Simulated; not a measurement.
## BN (F-43m): in-plane stress against strain, fitted and tested on a withheld row

System: BN (F-43m), 1 B and 1 N in the cell. From the study “BN (F-43m) under biaxial strain in the (111) plane”.

Method: DFT PBE, scalar-relativistic, plane waves, PAW; PAW set soft_1. Settings shared by all rows: cutoff 420 eV, 12×12×12 k-mesh. Only the zone centre was solved, so an instability at another wavevector cannot show here.

Stress is positive in compression; energies are extrapolated to zero smearing, and E0 is that at rest; the axis is the normal of the plane; the edges not held and the atoms are relaxed in each cell.

Results; the value marked ? is withheld:

```tsv
strain (%)	in-plane stress (GPa)
-4	49.40
-3	35.36
-2	22.49
-1	?
0	-0.01
1	-9.76
2	-18.61
3	-26.62
4	-33.83
```

Q: Choose a law, fit it, and give the withheld in-plane stress (strain = -1 %).

**Law.** Hooke's law makes the stress proportional to the strain at first, and higher-order elasticity bends the line, so a cubic is fitted; stress is positive in compression. In symbols, σ = c0 + c1 x + c2 x² + c3 x³, x in %, with in-plane stress in GPa.

**Fit.** Least squares on 8 rows gives c0 = -0.008374, c1 = -10.2327, c2 = 0.48696 and c3 = -0.010709.

```tsv
strain (%)	computed	fit	computed − fit
-4	49.40	49.399	0.001
-3	35.36	35.362	-0.002
-2	22.49	22.491	-0.001
0	-0.01	-0.008	-0.002
1	-9.76	-9.765	0.005
2	-18.61	-18.612	0.002
3	-26.62	-26.613	-0.007
4	-33.83	-33.833	0.003
```

The slope at zero strain gives a biaxial modulus of −100 c1 = 1020 GPa in the (111) plane.

**Prediction.** At strain = -1 % the law predicts 10.722 GPa. The computed value is 10.73 GPa, 0.008 above the prediction (0.1 % of it). The row lies between fitted rows, so this is an interpolation. The miss is 2.4 times the rms residual of the fit, 0.003.

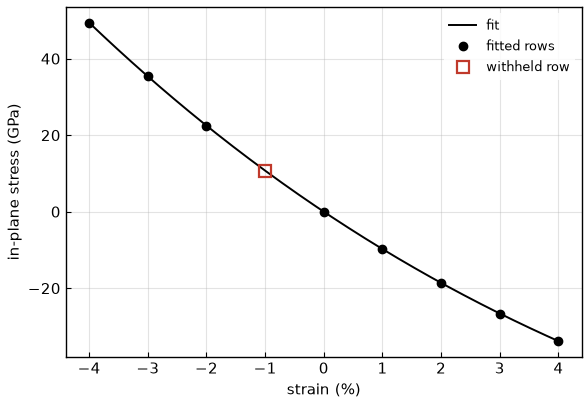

The rows, the fitted law and the withheld row.

Wall times in the study that this comes from, which may hold more runs than are used here (PBE, BN, 2 atoms, k-mesh 12×12×12, cutoff 420 eV), all on 4 threads of Intel Xeon at 2.50GHz (Skylake/Cascade Lake), shared host:

| run | runs | wall time |
| --- | --- | --- |
| cell relaxation | 10 | 2.9 to 13 s each |
| DFPT phonons | 9 | 12 to 14 s each |

[Logs are printed without paths, hosts, clocks, repeated set-up lines and the standing remarks that a program may print on its own settings, such as how far it seeks lower states.]

[Hosts, paths, dates, database ids (printed as entryN), source tags and the programs' standing remarks are cut or masked in the printed files.]
